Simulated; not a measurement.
# Sr₄Bi₂O: what the electrons do

Space group I4/mmm. The cell comes from a database of computed structures, not from a measurement.

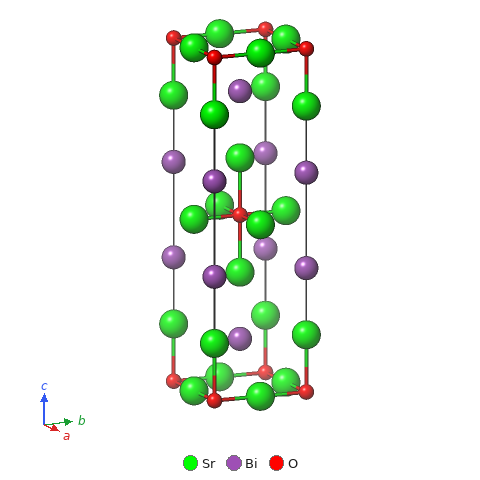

The conventional cell.

Input file:

```
crystal:
  lattice:
    - [0.0, -5.03531068, 0.0]
    - [5.03531068, 0.0, 0.0]
    - [-2.51765534, 2.51765534, 8.79402078]
  atoms:
    - { symbol: Sr, position: [0.16673654, 0.16673654, 0.33347308] }
    - { symbol: Sr, position: [0.83326346, 0.83326346, 0.66652692] }
    - { symbol: Sr, position: [0.5, 0.0, 0.0] }
    - { symbol: Sr, position: [0.0, 0.5, 0.0] }
    - { symbol: Bi, position: [0.36095056, 0.36095056, 0.72190112] }
    - { symbol: Bi, position: [0.63904944, 0.63904944, 0.27809888] }
    - { symbol: O, position: [0.0, 0.0, 0.0] }
basis:
  ecutwfc: 420
  fft_grid_basis: typed
kpoints:
  mp_grid: { grid: [6, 6, 6] }
hamiltonian:
  xc: pbesol
scf:
  occupations: { method: gaussian, width: 0.05 }
output:
  forces: true
  stress: true
  eigenvalues: true
  bader: true
  write_density: true
  volumetric_format: npy
  elf: true
```

Command:

```sh
dft run input.yaml --threads 2 --pin off --max-ram 4096MiB --backend cpu --events-out ev --progress --plain --runs-dir out
```

The picture shows the conventional cell (a = 5.04 Å, b = 5.04 Å, c = 17.59 Å, α = 90.00°, β = 90.00°, γ = 90.00°).

Computed with DFT PBEsol, scalar-relativistic, plane waves, PAW.

Core electrons are frozen (PAW), so the maps are meaningful between the atoms, not at the nuclei.

Part 1: Bonding charge

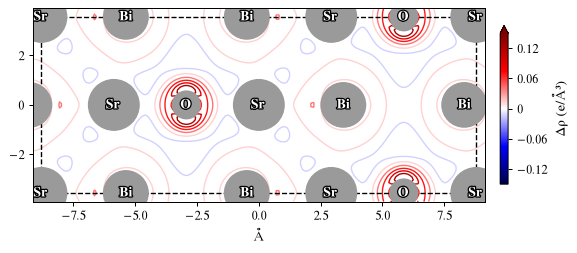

Density of the crystal less the sum of free-atom densities: a map on the (110) plane of the conventional cell, with grey discs over the atomic cores. Cores are masked to 1.0 Å (Sr), 0.9 Å (Bi) and 0.6 Å (O).

> Describe the bonding charge.

O–Sr (2.52 Å): Δρ is +0.03 e/Å³ at the midpoint (close to a masked core, so read it with care) (this contact isn't in the plane drawn).
- Bi–Sr (3.42 Å): Δρ is +0.03 e/Å³ at the midpoint.
- Sr–Sr (3.56 Å): Δρ is −0.03 e/Å³ at the midpoint (this contact isn't in the plane drawn).
- Over the whole cell, outside the masked cores, the largest gain lies at the edge of the masked core of O, and the largest loss, 0.03 e/Å³, lies 1.8 Å from a strontium nucleus and 2.0 Å from an oxygen one.
- The rearranged charge, half the integral of |Δρ|, is about 0.24 e an atom.
- Bader charges: Sr +1.32, Bi −1.89 and O −1.50 e.

Part 2: Taking out a sublattice

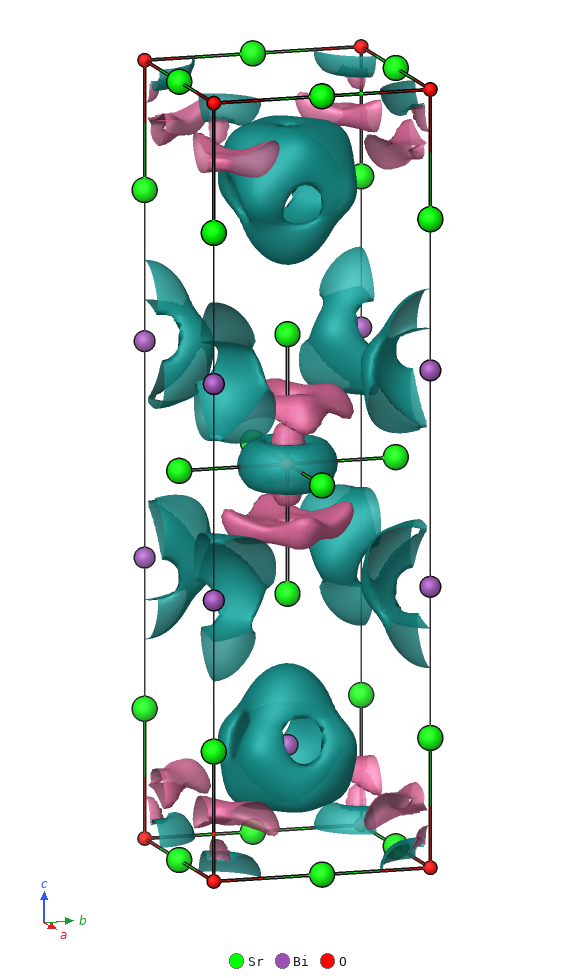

*Density of the crystal less the densities of its Sr sublattice and of the rest (Bi and O), each computed alone with the atoms in place (the rest with spin, the Sr sublattice without): teal surfaces at +0.03 and pink ones at −0.03 e/Å³, in the conventional cell seen slightly off an axis (the regions close to the nuclei are left out). Cores are masked to 1.0 Å (Sr), 0.9 Å (Bi) and 0.6 Å (O).*

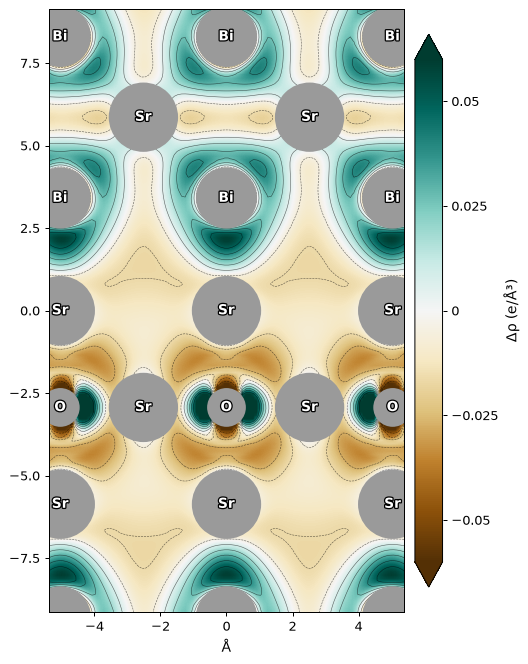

Also shown: a map on the (100) plane of the conventional cell, with grey discs over the atomic cores.

> What does the difference density show?

Over the whole cell, outside the masked cores, the largest gain lies at the edge of the masked core of O, and the largest loss lies at the edge of the masked core of O. About 0.5 e is rearranged for each Sr atom. By Bader's partition Sr carries +1.32 e, so it gives electrons to the rest.

> How much energy binds the Sr sublattice to the rest, with both frozen?

E(crystal) − E(Sr sublattice) − E(rest) is −5.2 eV for each Sr atom (negative: bound). The references are the frozen sublattices, not the elements, so this isn't a formation energy. A moment in a sublattice run without spin would make it less negative.

Part 3: Change of volume

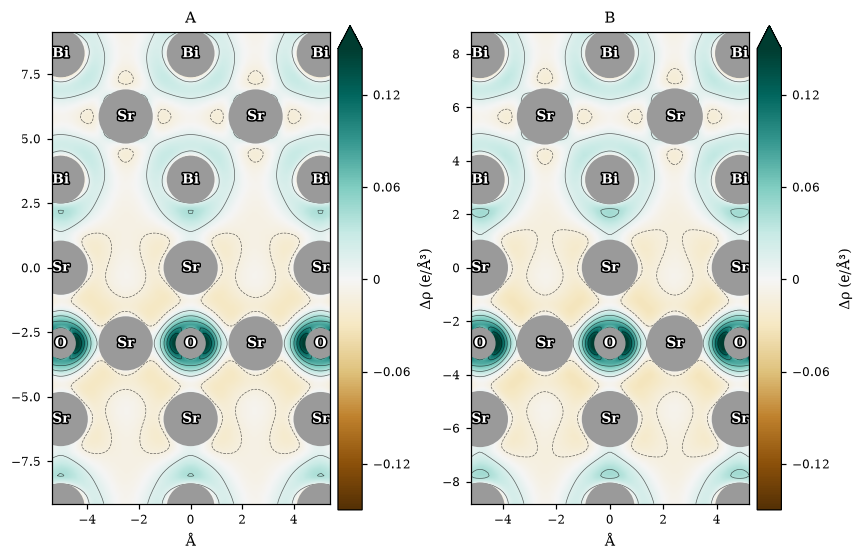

Sr₄Bi₂O: deformation density on the (010) plane of the conventional cell at two volumes, with the same fractional coordinates and one colour scale. Grey discs cover the cores. Panel B has 90 % of the volume of panel A.

> How do bonds, bonding charge and pressure respond to this change of volume?

From A to B, Bi–Sr goes from 3.42 to 3.30 Å, and Δρ at its midpoint from +0.027 to +0.030 e/Å³.
- The pressure is −1.5 GPa in A and 3.3 GPa in B.
- Bader charges in A: Sr +1.32, Bi −1.89 and O −1.50 e; in B: Sr +1.29, Bi −1.84 and O −1.48 e.
- The rearranged charge is 0.24 e an atom in A and 0.23 e in B.

Part 4: Moving an atom

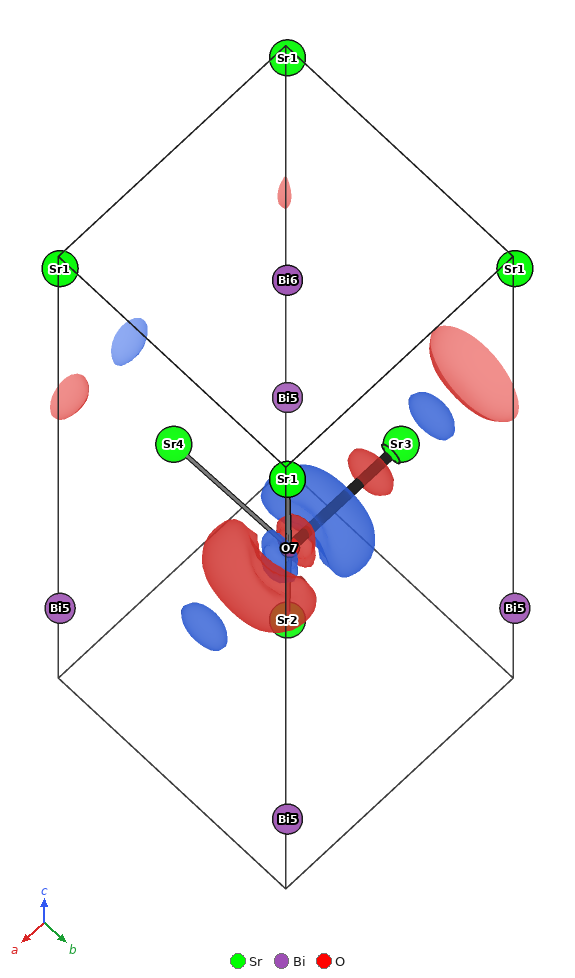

O7 was moved by 0.05 Å along [−1 0 0] in the axes of the cell drawn (arrow, not to scale). Change of the density less the rigid motion of the neutral atom's own density: blue surfaces at +0.005 and red ones at −0.005 e/Å³, in the cell of the calculation (origin moved) seen along [111].

> Describe the electronic response.

About 0.05 e is rearranged in the cell. Outside the cores the largest gain, 0.017 e/Å³, lies 0.8 Å from an oxygen nucleus, and the largest loss, 0.016 e/Å³, lies 0.9 Å from an oxygen nucleus and 1.6 Å from a strontium one.

> What restoring force does the calculation give for this move?

The force on it changes by 0.18 eV/Å along the move, against it: a stiffness of about 3.6 eV/Å² for this sublattice shift.

Part 5: Putting it together

The two pressures give a mean stiffness −ΔP/Δln V of about 46 GPa over this range, with the atoms held at their fractional positions.

Timing: 5 timed runs behind this (inputs of 3 to 7 atoms) took 51 s to 2.2 min of wall time each (median 82 s), on 2 threads of Intel Xeon at 2.5 GHz (Skylake/Cascade Lake). The hosts were shared, and the program was a development build.
